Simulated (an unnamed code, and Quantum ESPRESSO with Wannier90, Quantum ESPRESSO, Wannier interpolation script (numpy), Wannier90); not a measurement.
## MnPt3: Hall conductivities by two programs

Aim: run one cell of MnPt3 through two programs and see how far the Hall conductivities agree.

Calculated with the unnamed code, and Quantum ESPRESSO with Wannier90; PBE, plane waves, spinors with spin–orbit coupling; Wannier interpolation.

### 1. Set-up

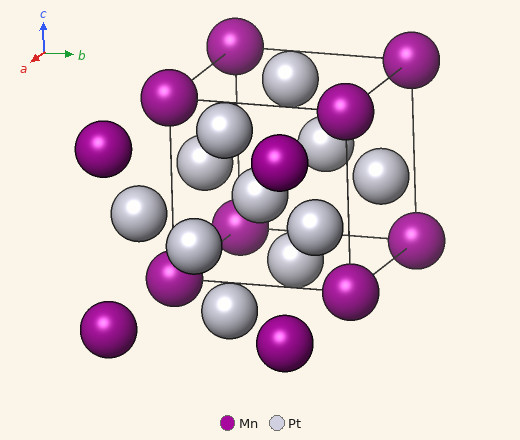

The cell as given, slightly off an axis (manganese purple, platinum light grey). 2×1×1 cells are drawn. Some periodic images of atoms are drawn too.

Coordinates:

```cif
data_structure
_symmetry_space_group_name_H-M 'P 1'
_symmetry_Int_Tables_number 1
_cell_length_a 3.9000
_cell_length_b 3.9000
_cell_length_c 3.9000
_cell_angle_alpha 90.000
_cell_angle_beta 90.000
_cell_angle_gamma 90.000
_cell_volume 59.32
loop_
_atom_site_label
_atom_site_type_symbol
_atom_site_fract_x
_atom_site_fract_y
_atom_site_fract_z
_atom_site_occupancy
Mn1 Mn 0.00000 0.00000 0.00000 1
Pt2 Pt 0.00000 0.50000 0.50000 1
Pt3 Pt 0.50000 0.00000 0.50000 1
Pt4 Pt 0.50000 0.50000 0.00000 1
```

The cell is taken from the Crystallography Open Database. 

### 2. The state with spin–orbit coupling, the unnamed code

Without spin–orbit coupling the anomalous Hall conductivity of a collinear magnet vanishes, so the run uses two-component states. It also sets the energy scale for the windows of the Wannier step. With the coupling on, the direction of the moments lowers the symmetry and decides which components may be finite. A path through the zone is solved too, as a test for the model.

Starting order: parallel moments, majority spin along (0.71, 0.71, 0.00).

input.yaml

```yaml
crystal:
  lattice:
    - [3.9, 0.0, 0.0]
    - [0.0, 3.9, 0.0]
    - [0.0, 0.0, 3.9]
  atoms:
    - { symbol: Mn, position: [0.0, 0.0, 0.0], spin: 3.5, spin_axis: [0.70710678, 0.70710678, 0.0] }
    - { symbol: Pt, position: [0.0, 0.5, 0.5] }
    - { symbol: Pt, position: [0.5, 0.0, 0.5] }
    - { symbol: Pt, position: [0.5, 0.5, 0.0] }
kpoints:
  mp_grid: { grid: [6, 6, 6] }
  band_path:
    path:
      - [0.0, 0.0, 0.0]
      - [0.0, 0.5, 0.0]
      - [0.5, 0.5, 0.0]
      - [0.0, 0.0, 0.0]
      - [0.5, 0.5, 0.5]
      - [0.0, 0.5, 0.0]
    npoints: 15
scf:
  occupations: { method: fermi_dirac, width: 0.05 }
  n_extra_bands: 37
  max_iter: 120
hamiltonian:
  xc: pbe
  pseudopotentials: { kind: nc_fr }
magnetization:
  noncollinear: true
  spin_orbit: true
basis:
  ecutwfc: 1040.0
output:
  write_bands: true
  eigenvalues: true
checkpoint:
  write: ck
```

On the command line:

```sh
$ dft run input.yaml --threads 8 --pin off --max-ram 16384MiB --backend cpu --events-out ev --progress --plain --runs-dir out
```

Numbers of over 12 decimals in the logs are rounded to 6 here.

Log:

```text
Warning: basis.ecutwfc = 1040 eV is below the records' recommended 1306.14654 eV, and the density's cutoff is lower with it unless basis.ecutrho_ratio is high enough to keep the records' density cutoff: compare with a run at a higher cutoff
scf.n_extra_bands = 37 over 69 filled bands (N_el = 69.0): the run solves 106 bands
Engine: dft, aarch64-unknown-linux-gnu
Pseudopotentials: kind: nc_fr
[...]
k-point 0: bands = [... 65 lower, 22.4267, 22.4984, 22.5977, 22.6531, 23.0073, 23.0475, 23.0951, 23.1555, ... 33 higher]
  k-point 1: bands = [... 65 lower, 21.6722, 21.7637, 21.9577, 22.0135, 22.3445, 22.4589, 23.4573, 23.4691, ... 33 higher]
  k-point 2: bands = [... 65 lower, 20.5811, 21.1543, 21.2334, 21.4253, 22.2465, 22.3818, 22.9274, 22.9325, ... 33 higher]
  k-point 51: bands = [... 65 lower, 21.2001, 21.2700, 21.5220, 21.5512, 21.5962, 21.6667, 22.0013, 22.0512, ... 33 higher]
[key lines of the parts left out:]
SCF converged after 14 iterations
Magnetization: |M| = 4.1269 μB,  M = (+2.9182, +2.9182, -0.0000) μB
Free energy (F): -13643.751343 eV
Fermi energy:    21.712269 eV
```

It took 3.7 min on 8 threads of Arm Neoverse N1, shared host; peak memory 3.5 GiB.

Numbers from this step:

```yaml
fermi_energy: 21.71 eV
magnetization: 4.127 μB
```

The run ends ferromagnetic, in the typed pattern.

The cutoff lies under the one recommended for these potentials, to save time; total energies need not be converged at it.

### 3. Wannier functions

The dense sums are done on a tight-binding model made from this coarse mesh. The frozen window covers the Fermi energy, where the model has to be best; the outer window reaches high to give the trial orbitals states to project on.

Trial orbitals: Mn 4s, Mn 4p, Mn 3d, Pt 6s, Pt 6p and Pt 5d (72 spinor functions). The windows are counted from the Fermi energy of the run before: outer to 41.2 eV above it, frozen to 3.0 eV.

input.yaml, the sections that differ from step 2:

```yaml
kpoints:
  mp_grid: { grid: [6, 6, 6] }
checkpoint:
  read: ck
  post_process_only: true
output:
  wannier:
    kmesh: [4, 4, 4]
    projections:
      - { species: Mn, l: s, shell: 4 }
      - { species: Mn, l: p, shell: 4 }
      - { species: Mn, l: d, shell: 3 }
      - { species: Pt, l: s, shell: 6 }
      - { species: Pt, l: p, shell: 6 }
      - { species: Pt, l: d, shell: 5 }
    seedname: w
    disentanglement:
      window: [11.71, 62.93]
      frozen_window: [11.71, 24.71]
      conv_tol: 1.0e-07
      mix: 1.0
    minimise: true
    conv_tol: 1.0e-05
    max_iter: 1500
    write_tb: true
    ahc: { kmesh: [12, 12, 12], sigma_tolerance_s_per_cm: 25.0 }
# crystal, scf, hamiltonian, magnetization, basis: as in step 2
```

Log:

```text
[...]
Mn: the file doesn't list 4p, so it is added from the neutral free atom
Pt: the file doesn't list 6p, so it is added from the neutral free atom
[...]
Crystal: 4 atoms, lattice volume = 59.319 Å³
Basis set: ecut = 1040 eV, 4553 PW (Γ)
Bands: 106, of which v1, the nominal top of the filled ones, is band 69 counted from 1 (68 counted from 0)
Symmetry: 4 space group operations + 4 with time reversal
[...]
WARN: <dir> 5038 periodic images of 4816 elements of H(R) lie 4.88e-4 to 1.95e-3 Å beyond their element's nearest image, near the 9.77e-4 Å window within which an element is shared among its images; whether they share it moves the interpolated H(k) by 6.9e-2 eV (Frobenius norm, root mean square over the Brillouin zone); at the model's own mesh points H(k) does not change
[key lines of the parts left out:]
Magnetization: |M| = 4.1269 μB,  M = (+2.9182, +2.9182, +0.0000) μB
Free energy (F): -13643.751343 eV
Fermi energy:    21.712269 eV
```

Elapsed: 13 min, on 8 threads; peak memory 5.5 GiB; 1.7 h of CPU time.

Numbers from this step:

- gauge-invariant spread: 55.36 Å²
- total spread: 69.25 Å²
- line searches of the spread: 49
- subspace iterations: 97
- mean miss of frozen states between mesh points: 0.003282 eV

The run warns that some states missed the solver's threshold; the test on the path below shows whether that reached the model.

### 4. Sums over the zone

The Berry curvature peaks sharply where spin–orbit coupling splits states near the Fermi energy, so the sum is repeated on finer meshes, and a temperature smooths the occupation step.

A script picks the subspace from the projections, lowers the spread by a short descent, and takes spin and orbital operators from the orthonormalised projections. Pairs of states closer than 0.02 eV are damped in the spin and orbital sums (the key broadening serves the optics alone). Meshes are rounded to multiples of the Wannier mesh, and the results are averaged over the point group, which imposes its zeros and equalities. The tops of the windows are set anew from the energies on the Wannier mesh. The key l_leaves_out drops the listed p shells from the orbital operator. Vectors are given as (σ_yz, σ_zx, σ_xy). The axis is that of the majority spin, which the programs print as a positive magnetization (up less down electrons); the magnetic moment of electrons points against their spin, so papers that count along it give the other sign.

berry.in

```
seed = w
model = projections
fermi_energy = 21.71227
temperature = 300
threads = 8
electrons = 37
moments = 2.478 2.478 0.000  0.082 0.083 0.000  0.083 0.082 -0.000  0.083 0.083 -0.000
meshes = 16 16 16  36 36 36  52 52 52
reduce_mesh = true
outer_window = 11.71 62.27
frozen_window = 11.71 24.71
subspace_iterations = 15
spread_steps = 150
start = atomic
l_leaves_out = 2 7 8 9  # p shells of the metals
broadening = 0.1
plane = -0.5 -0.0 -0.5  1 0 0  0 0 1
plane_points = 61
node_window = 0.2
node_mesh = 10
tight_binding_limit = true
bands_file = bands.tsv
path = 0 0 0  0 0.5 0  0.5 0.5 0  0 0 0  0.5 0.5 0.5  0 0.5 0
check_window = 1.5
```

On the command line:

```sh
$ python berry.py berry.in
```

Log:

```text
Wannier interpolation of Berry-phase quantities

 bands 176, functions 72, k-points 64 (4 4 4), neighbours 6
 states in the outer window: 128 to 143; frozen: 44 to 48
 subspace: Omega_I = 56.0815 A^2 after 15 iterations; least singular value of the projections 6.05e-02; spread descent 150 steps; share on the trial orbitals 0.9884
 total spread 70.4235 A^2
   n      centre (A)                     spread (A^2)
   1   -0.1370   -0.6141    0.0592     1.0149
   2    0.6108    0.0890   -0.0022     1.0303
   3   -0.0393   -0.0467   -0.6350     1.0191
   4    0.0101    0.0161   -0.6184     1.0263
   5    0.6641   -0.0732   -0.0153     1.0714
   6   -0.6428    0.0271   -0.0258     1.0088
[...]
sums are averaged over 8 operations of the point group (4 with time reversal)
 Fermi level of the model for 37 electrons at 300 K: 21.6776 eV (-35 meV from the typed one)

 bands on the path within 1.5 eV of the Fermi level: miss against the run's own, r.m.s. 5.4 meV, largest 29 meV (1768 levels)
 model ready after 162 s

 anomalous Hall conductivity at the Fermi level (S/cm)
   mesh            T = 0: yz          zx          xy    |  T: yz          zx          xy       seconds   points summed
   16   16   16       -656.5      -656.5         0.0  |      -746.6      -746.6         0.0      17.2      4096
   36   36   36       -818.6      -818.6         0.0  |      -791.1      -791.1         0.0      34.7      8000
   52   52   52       -745.4      -745.4         0.0  |      -794.8      -794.8         0.0      95.1     21952
 mesh 16 16 16: spin Hall z:xy x:yz y:zx     111.3     549.1     292.3; orbital    1747.9    1837.8    1710.2; Nernst  -0.279  -0.279   0.000
 mesh 36 36 36: spin Hall z:xy x:yz y:zx     114.3     528.8     276.8; orbital    1790.4    1865.2    1793.6; Nernst  -2.045  -2.045   0.000
 mesh 52 52 52: spin Hall z:xy x:yz y:zx     116.3     527.8     283.8; orbital    1757.4    1833.8    1750.1; Nernst  -1.706  -1.706   0.000
 without the off-diagonal position elements, mesh 36 36 36, at T:      -790.6      -790.6         0.0
 largest part removed by the averaging on the shifted mesh 16 16 16 (noise of model and mesh): ahc 116, shc 135, ohc 53

 at the Fermi level, T = 300 K: states below 36.998, density of states 3.345 /eV a cell
 anomalous Nernst conductivity yz zx xy (A/(m K)):    -1.706    -1.706     0.000
 plasma energies xx yy zz (eV):    5.153    5.153    5.147
 spin moment of the model (muB):    2.962    2.962    0.000
 orbital moment about the atoms (muB):   0.0179   0.0179   0.0000
 spin Hall conductivity ((hbar/e) S/cm); rows current, columns field
   x         0.0        0.0     -122.0
             0.0        0.0      527.8
           521.3     -283.8        0.0
   y         0.0        0.0     -527.8
             0.0        0.0      122.0
           283.8     -521.3        0.0
   z       158.7      116.3        0.0
          -116.3     -158.7        0.0
             0.0        0.0        0.0
 orbital (atom-centred) Hall conductivity ((hbar/e) S/cm); rows current, columns field
   x         0.0        0.0       95.8
             0.0        0.0     1833.8
           174.1    -1750.1        0.0
   y         0.0        0.0    -1833.8
             0.0        0.0      -95.8
          1750.1     -174.1        0.0
   z       -27.5     1757.4        0.0
         -1757.4       27.5        0.0
             0.0        0.0        0.0
[...]
curvature map on 61 x 61 points: largest |Omega| x y z (A^2)      267.8     1542.6      383.2

 touching points of neighbouring bands within 0.2 eV: 25 found (69 s; the search isn't exhaustive)
    k (fractional)              lower band  E-EF (eV)  Chern number
   0.0950  -0.4672   0.1140       38       0.165 line or unresolved
  -0.4646   0.0921   0.1193       38       0.154 line or unresolved
  -0.4958  -0.4940   0.4127       37       0.031 line or unresolved
  -0.4754  -0.4759   0.4999       38       0.049       -1
   0.4248   0.4193  -0.4867       38       0.180 line or unresolved
   0.3631   0.3464   0.4978       38       0.130 line or unresolved
   0.2715  -0.2714   0.4265       37       0.015 line or unresolved
  -0.3147   0.3142   0.4649       37       0.003 line or unresolved
  -0.2915   0.2908  -0.4458       37       0.004 line or unresolved
  -0.4491   0.4498   0.4682       37       0.090 line or unresolved
   0.4423  -0.4420   0.4755       37       0.089 line or unresolved
  -0.0970  -0.0957   0.0026       32      -0.135 line or unresolved
   0.2238   0.0807   0.0002       35      -0.138       +1
   0.0848   0.2252  -0.0008       35      -0.146       +1
  -0.3731  -0.3600  -0.4963       38       0.145 line or unresolved
   0.0124  -0.1875   0.0000       34      -0.015       -1
  -0.1878   0.0128  -0.0001       34      -0.016       -1
  -0.0272   0.0271  -0.2315       35      -0.121 line or unresolved
   0.0030   0.0022   0.2151       36      -0.060 line or unresolved
   0.1342   0.0210  -0.0540       32      -0.165       -1
   0.0205   0.1328  -0.0541       32      -0.158       -1
  -0.0018   0.2257  -0.0002       36      -0.095       +1
   0.2257  -0.0019  -0.0002       36      -0.095       +1
  -0.1768   0.4873  -0.0910       38      -0.062 line or unresolved
   0.4915  -0.1845  -0.0914       38      -0.092 line or unresolved

 done after 442 s
```

Elapsed: 7.4 min, on 8 threads; peak memory 0.92 GiB.

Counting electrons on the dense mesh moves the Fermi energy by -35 meV from the typed one; the mesh and smearing of the self-consistent run and the miss of the model all enter. All sums of the script use the moved value.

The model follows the run's bands within 1.5 eV of the Fermi energy to 5.4 meV r.m.s. and 29 meV at worst, inside the 50 and 400 meV that were set as limits.

On the meshes from coarse to fine the Hall conductivity along the spin axis at 300 K reads -1056, -1119 and -1124 S/cm. The last step changes it by under 1 %, so at the Fermi energy the sum has settled for this model.

T = 300 K, mesh [52, 52, 52]. Table of anomalous Hall conductivity, yz = zx by shift of the Fermi energy, zero at the neutral filling:

```tsv
shift of the Fermi energy (eV)	anomalous Hall conductivity, yz = zx (S/cm)
-1.4	437
-1.2	37.5
-1.0	-311
-0.8	-811
-0.6	-690
-0.4	-1155
-0.2	-1283
0.0	-795
0.2	-514
0.4	-473
0.6	-215
0.8	-264
1.0	-229
1.2	-183
1.4	11.0
```

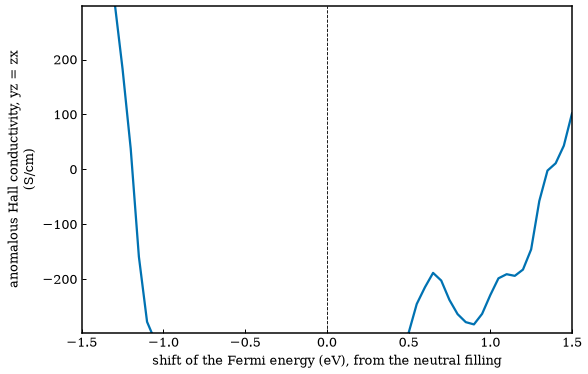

Anomalous Hall conductivity, yz = zx against shift of the Fermi energy.

### 5. Self-consistent run, Quantum ESPRESSO

The second program starts from the same cell and the same pattern of moments (typed as fractions of the valence charge, somewhat larger).

Starting order: parallel moments, majority spin along (0.71, 0.71, 0.00).

scf.in

```
&control
  calculation = 'scf', prefix = 'w', outdir = './tmp', pseudo_dir = './pseudo'
/
&system
  ibrav = 0, nat = 4, ntyp = 2
  ecutwfc = 82
  occupations = 'smearing', smearing = 'fd', degauss = 0.003675
  nbnd = 107
  noncolin = .true., lspinorb = .true.
  starting_magnetization(1) = 0.350, angle1(1) = 90.0000, angle2(1) = 45.0000
/
&electrons
  conv_thr = 1e-09, mixing_beta = 0.4, mixing_mode = 'plain', electron_maxstep = 100
/
CELL_PARAMETERS angstrom
 3.90000000 0.00000000 0.00000000
 0.00000000 3.90000000 0.00000000
 0.00000000 0.00000000 3.90000000
ATOMIC_SPECIES
 Mn 1.0 Mn.upf
 Pt 1.0 Pt.upf
ATOMIC_POSITIONS crystal
 Mn 0.00000000 0.00000000 0.00000000
 Pt 0.00000000 0.50000000 0.50000000
 Pt 0.50000000 0.00000000 0.50000000
 Pt 0.50000000 0.50000000 0.00000000
K_POINTS automatic
 6 6 6 0 0 0
```

On the command line:

```sh
$ OMP_NUM_THREADS=1 mpirun -n 8 pw.x -nk 8 -in scf.in > scf.out
```

Log:

```text
[excerpt: banner, timings and solver notes left out]
Program PWSCF v.7.5 starts
     bravais-lattice index     =            0
     lattice parameter (alat)  =       7.3699  a.u.
     unit-cell volume          =     400.3045 (a.u.)^3
     number of atoms/cell      =            4
     number of atomic types    =            2
     number of electrons       =        69.00
     number of Kohn-Sham states=          107
[...]
Called by *egterg:
     Called by h_psi:
     General routines
     Parallel routines
=------------------------------------------------------------------------------=
   JOB DONE.
=------------------------------------------------------------------------------=
=------------------------------------------------------------------------------=
   JOB DONE.
=------------------------------------------------------------------------------=
[key lines of the parts left out:]
total magnetization       =     2.92     2.92    -0.00 Bohr mag/cell
!    total energy              =   -1002.79961780 Ry
the Fermi energy is    21.7131 ev
convergence has been achieved in  14 iterations
```

This step gave:

```
Fermi energy           : 21.71 eV
magnetization          : 2.92, 2.92, 0 μB
absolute magnetization : 4.38 μB
```

The run ends ferromagnetic, in the typed pattern.

### 6. Non-self-consistent run

This interface needs every point of a uniform mesh, without symmetry, and many empty states for the outer window.

nscf.in

```
&control
  calculation = 'nscf', prefix = 'w', outdir = './tmp', pseudo_dir = './pseudo', verbosity = 'low'
/
&system
  ibrav = 0, nat = 4, ntyp = 2
  ecutwfc = 82
  occupations = 'smearing', smearing = 'fd', degauss = 0.003675
  nbnd = 178
  noncolin = .true., lspinorb = .true.
  starting_magnetization(1) = 0.350, angle1(1) = 90.0000, angle2(1) = 45.0000
  nosym = .true., noinv = .true.
/
&electrons
  conv_thr = 1e-09, mixing_beta = 0.4, mixing_mode = 'plain', electron_maxstep = 100, diago_full_acc = .true.
/
CELL_PARAMETERS angstrom
 3.90000000 0.00000000 0.00000000
 0.00000000 3.90000000 0.00000000
 0.00000000 0.00000000 3.90000000
ATOMIC_SPECIES
 Mn 1.0 Mn.upf
 Pt 1.0 Pt.upf
ATOMIC_POSITIONS crystal
 Mn 0.00000000 0.00000000 0.00000000
 Pt 0.00000000 0.50000000 0.50000000
 Pt 0.50000000 0.00000000 0.50000000
 Pt 0.50000000 0.50000000 0.00000000
K_POINTS crystal
64
 0.0000000000 0.0000000000 0.0000000000 0.01562500
 0.0000000000 0.0000000000 0.2500000000 0.01562500
 0.0000000000 0.0000000000 0.5000000000 0.01562500
 ... (the rest of the uniform mesh)
```

On the command line:

```sh
$ OMP_NUM_THREADS=1 mpirun -n 8 pw.x -nk 8 -in nscf.in > nscf.out
```

Log:

```text
[excerpt: banner, timings and solver notes left out]
[banner, memory and clock lines left out]
     bravais-lattice index     =            0
     lattice parameter (alat)  =       7.3699  a.u.
     unit-cell volume          =     400.3045 (a.u.)^3
     number of atoms/cell      =            4
     number of atomic types    =            2
     number of electrons       =        69.00
     number of Kohn-Sham states=          178
     kinetic-energy cutoff     =      82.0000  Ry
     charge density cutoff     =     328.0000  Ry
[...]
56.4140  56.4827  56.6585  56.6615  58.0786  58.0928  58.3888  58.4370
    58.6092  58.6125  59.0644  59.6958  59.7088  59.9116  60.0227  60.1179
    61.4459  61.6183  61.6713  62.0443  62.1463  62.3266  63.2862  63.4486
    63.6935  63.8249  64.3083  64.3574  64.8750  65.0186  65.2179  65.4450
    65.9656  66.4499
     the Fermi energy is    21.5369 ev
     (compare with:    21.7131 eV, computed in scf)
     XML data file, pseudopotentials, collected wavefunctions
```

### 7. Overlaps, projections and spin matrices

Overlaps between neighbouring points give spreads and the position operator; the spin matrices serve the spin current.

pw2wan.in

```
&inputpp
  outdir = './tmp', prefix = 'w', seedname = 'w'
  write_mmn = .true., write_amn = .true., write_spn = .true., spn_formatted = .true.
/
```

On the command line:

```sh
$ OMP_NUM_THREADS=1 mpirun -n 8 pw2wannier90.x -in pw2wan.in > pw2wannier90.out
```

Log:

```text
[excerpt: banner, timings and solver notes left out]
[banner, memory and clock lines left out]
     Reading nscf_save data
     ./tmp/w.save/
     IMPORTANT: XC functional enforced from input :
     Exchange-correlation= PBE
                           (   1   4   3   4   0   0   0)
     Any further DFT definition will be discarded
     Please, verify this is what you really want
     Reading collected, re-writing distributed wavefunctions
      Spin CASE ( non-collinear )
  Wannier mode is: standalone
  -----------------
  *** Reading nnkp
  -----------------
[...]
0.000000    0.000000    0.000000  1  1  1    1.000000
[... cut ...]
  *** Compute  A projections
  Number of local k points =       64
  AMN calculated
  ---------------
  *** Compute  M
  ---------------
  Number of local k points =       64
  MMN calculated
  ------------------
  *** Compute  Spin
  ------------------
  Number of local k points =       64
  SPIN calculated
  *** Orbital terms are not computed
  *** SHC terms are not computed
  ----------------
  *** Write bands
  ----------------
  *** Plot info is not printed
  *** Parity info is not printed
  ------------
  *** Stop pp
  ------------
     Internal routines:
     Internal routines:
```

[end of part 1 of 2]

[Logs and program files are shortened in this print: banners, set-up blocks, solver, clock and traceback lines can be left out without a mark of their own.]

[Logs are printed without paths, hosts, clocks, repeated set-up lines and the standing remarks that a program may print on its own settings, such as how far it seeks lower states.]

[Hosts, paths, dates, database ids (printed as entryN), source tags and the programs' standing remarks are cut or masked in the printed files.]

[Where a cell is said to come from a database of computed structures, the database is the Materials Project.]

[Lattice constants of own cells that a recipe calls measured were typed without a cited source.]
